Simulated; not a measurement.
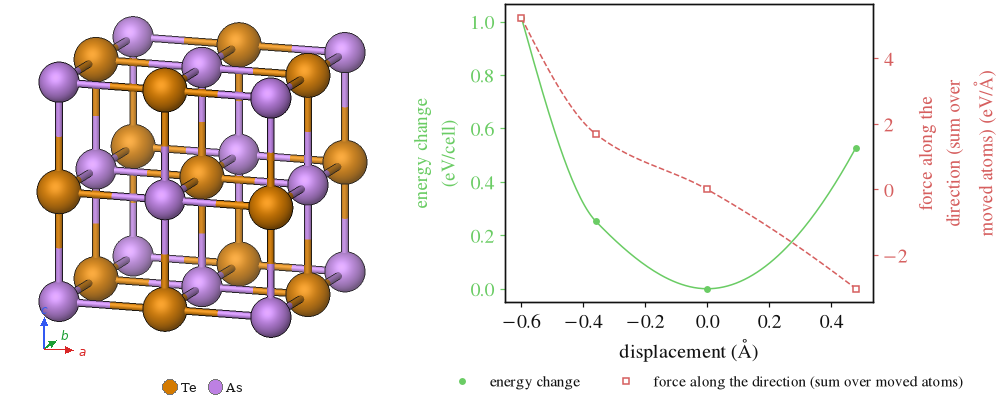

Plotted: energy change and force along the direction (sum over moved atoms) against displacement for TeAs, space group Fm-3m (No. 225). The cell is drawn beside the plot.

Starting cell:
```
CELL_PARAMETERS angstrom
5.77488 0.00000 0.00000
0.00000 -5.77488 0.00000
0.00000 0.00000 -5.77488
ATOMIC_POSITIONS crystal
Te 0.50000 0.00000 0.00000
Te 0.00000 0.50000 0.00000
Te 0.00000 0.00000 0.50000
Te 0.50000 0.50000 0.50000
As 0.00000 0.00000 0.00000
As 0.50000 0.50000 0.00000
As 0.50000 0.00000 0.50000
As 0.00000 0.50000 0.50000
```

Calculation: one atom of a crystal moved along a line, all else fixed, by plane-wave density functional theory with PAW datasets, free energies less that of the undisturbed cell; scalar-relativistic. Level: PBEsol with D3(BJ), no spin polarisation.

wave cutoff 420 eV; k mesh 10×10×10; occupations Gaussian; smearing width 0.15 eV; k shift (0, 0, 0) (mesh steps); start relaxed; moved atom 5; direction (0, 0, 1) (Cartesian unit vector).

### Is the starting structure at a minimum along this coordinate?

Yes: the energy rises on both sides of the starting structure, which is therefore a minimum along this path.

### Read off the course of the force along the direction (sum over moved atoms).

It falls from 5.23 eV/Å at displacement −0.60 Å to −3.03 eV/Å at 0.48 Å, and changes sign near 0.00 Å.

Time and hardware: 4 of the runs behind this (PBEsol+D3(BJ) single point; inputs of 8 atoms) needed 40 s to 2.6 min of wall time each, on one thread of Intel Xeon Platinum 8259CL (Skylake/Cascade Lake). Launch command: `dft run input.yaml --threads 1 --pin off --max-ram 2560MiB --backend cpu --events-out ev --progress --plain --runs-dir out`. The hosts were shared, and the program was a development build.
